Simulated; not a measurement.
## Single-point calculation of CH$_{4}$AlO

CH$_{4}$AlO, multiplicity 2, computed with UKS wB97M-V/def2-TZVPP.

The geometry comes from this level: PBE0-D4/def2-TZVP.

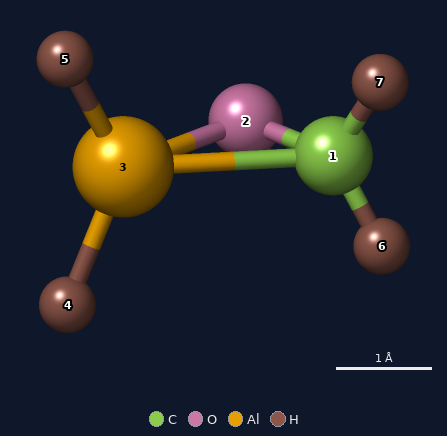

The structure as given in the input (ball-and-stick view, seen at a tilt; atoms are numbered from 1 in the order of the input). Sticks mark near contacts. Bond lengths as drawn: Al–C 2.22 Å, Al–H 1.58 Å, Al–O 1.77 Å, C–H 1.09 Å and C–O 1.34 Å.

## The input
```yaml
crystal:
  periodic: [false, false, false]
  atoms:
    - {symbol: C, position_ang: [0.401154, 0.138958, 0.910010]}
    - {symbol: O, position_ang: [-0.214816, -0.973297, 0.498660]}
    - {symbol: Al, position_ang: [-0.506439, -0.232047, -1.086707]}
    - {symbol: H, position_ang: [-1.905846, 0.465803, -1.294642]}
    - {symbol: H, position_ang: [0.544363, -0.548982, -2.219819]}
    - {symbol: H, position_ang: [-0.143633, 0.829197, 1.555545]}
    - {symbol: H, position_ang: [1.491556, 0.151968, 0.938127]}
basis:
  gaussian: {orbitals: def2-TZVPP}
magnetization: {spin_polarized: true, initial_magnetization: 1}
hamiltonian: {xc: {name: wB97M-V}}
```

Run on 2 threads of Arm Neoverse V2, 23 GiB of memory available, shared host.

Launched with:
```bash
dft run in.yaml --threads 2 --pin off --events-out ev --progress --plain --max-ram 4352MiB
```

## Output
```
Functional definition: wB97M-V
  name "wB97M-V"
  cite "Mardirossian & Head-Gordon, J. Chem. Phys. 144, 214110 (2016) doi:10.1063/1.4952647"
  cite "Becke, J. Chem. Phys. 107, 8554 (1997) doi:10.1063/1.475007"
  cite "Vydrov & Van Voorhis, J. Chem. Phys. 133, 244103 (2010) doi:10.1063/1.3521275"
  # Of w^i u^j: cxij and so on, Table III.
  parameter omega = 0.3/bohr
  parameter cx = 0.15
  parameter cx01 = 1.007
  parameter cx10 = 0.259
  parameter css00 = 0.443
  parameter css04 = -1.437
  parameter css10 = -4.535
  parameter css20 = -3.390
  parameter css43 = 4.278
  parameter cos00 = 1.000
  parameter cos10 = 1.358
  parameter cos20 = 2.924
  parameter cos21 = -8.812
  parameter cos60 = -1.390
  parameter cos61 = 9.142
  parameter b = 6.0
  parameter c = 0.01
  gx(w, u) = 1 - cx + cx01*u + cx10*w
  gss(w, u) = css00 + css04*u^4 + css10*w + css20*w^2 + css43*w^4*u^3
  gos(w, u) = cos00 + cos10*w + (cos20 + cos21*u)*w^2 + (cos60 + cos61*u)*w^6
  exchange = spin_sum(e_x_unif_sr(omega)*gx(b97_w, b97_u_x)) + cx*exact_x_sr(omega) + exact_x_lr(omega)
  correlation = spin_sum(e_c_pw_mod_same_spin*gss(b97_w, b97_u_same))
      + integral(e_c_pw_mod_opposite_spin*gos(b97_w_opposite, b97_u_opposite)) + vv10(b, c)
839 factors; their error is unknown
213 factors; integrals over basis functions are off by at most 1.3e-5 eV
mean field evaluation 1: about -9741.5804 eV, gradient 2.9e1 eV
mean field evaluation 2: about -9740.8800 eV, gradient 3.5e1 eV
mean field evaluation 4: about -9744.7289 eV, gradient 1.3e0 eV
mean field evaluation 8: about -9744.7449 eV, gradient 2.4e-1 eV
mean field evaluation 16: about -9744.7451 eV, gradient 1.0e-4 eV
mean field -9744.74513189 eV, -358.1127783713 hartree, gradient 4.2e-5 eV, S^2 0.752717; 0 other end points of the search recorded, 0 dependent functions left out
reference -9744.74518167 eV, -358.1127802010 hartree; 16, 15 occupied and 144, 145 virtual orbitals, 839 factors
Total energy: -9744.74518167 eV, -358.1127802010 hartree
```

## Results in brief

| quantity | value |
| --- | --- |
| outcome | converged |
| total energy | −9744.7452 eV |
| ⟨S²⟩ | 0.753 |
| SCF solution under orbital rotations | stable |
| wall time | 10 s (CPU time 19 s) |
| peak memory | 0.47 GiB |
